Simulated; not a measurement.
# Neighbours in BaCd₂P₂, shell by shell

BaCd₂P₂, trigonal, space group P3̄m1 (No. 164), with a = 4.446 Å and c = 7.601 Å. The picture shows the structure after relaxing cell and atoms with PBE.

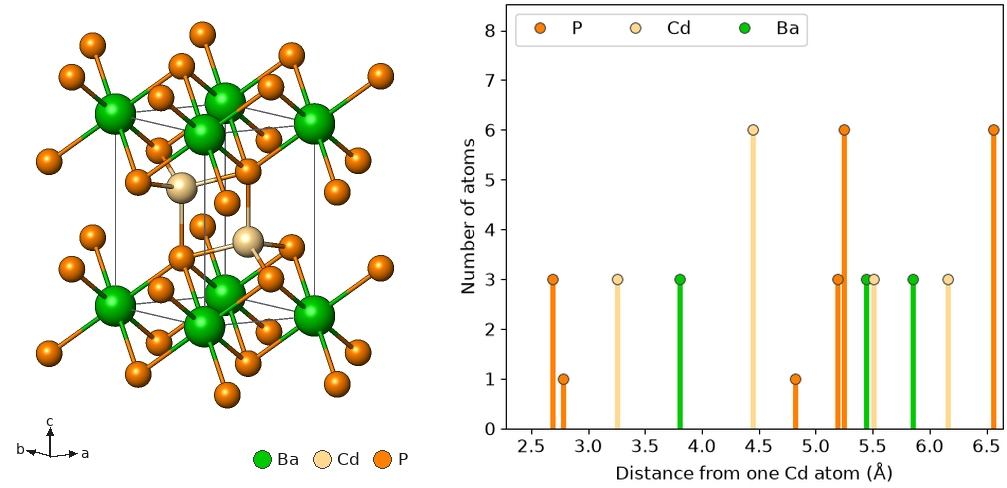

Counting outward from one Cd, the atoms come in shells: 3 P at 2.68 Å, 1 P at 2.78 Å, 3 Cd at 3.25 Å and 3 Ba at 3.80 Å. These are the distances at which a pair distribution function of the crystal peaks. The nearest other Cd atoms lie 3.25 Å away, 1.21 times as far as the first shell.

| distance (Å) | element | atoms |
| --- | --- | --- |
| 2.684 | P | 3 |
| 2.782 | P | 1 |
| 3.253 | Cd | 3 |
| 3.800 | Ba | 3 |
| 4.446 | Cd | 6 |
| 4.819 | P | 1 |
| 5.193 | P | 3 |
| 5.245 | P | 6 |
| 5.443 | Ba | 3 |
| 5.509 | Cd | 3 |
| 5.849 | Ba | 3 |
| 6.163 | Cd | 3 |
| 6.557 | P | 6 |

The run says nothing on whether this crystal structure is the stable one.

The run (cell relaxation, PBE, BaCd2P2, 5 atoms, k-mesh 7×7×4, cutoff 420 eV) took 27 s on 1 thread of Arm Neoverse V2, shared host.
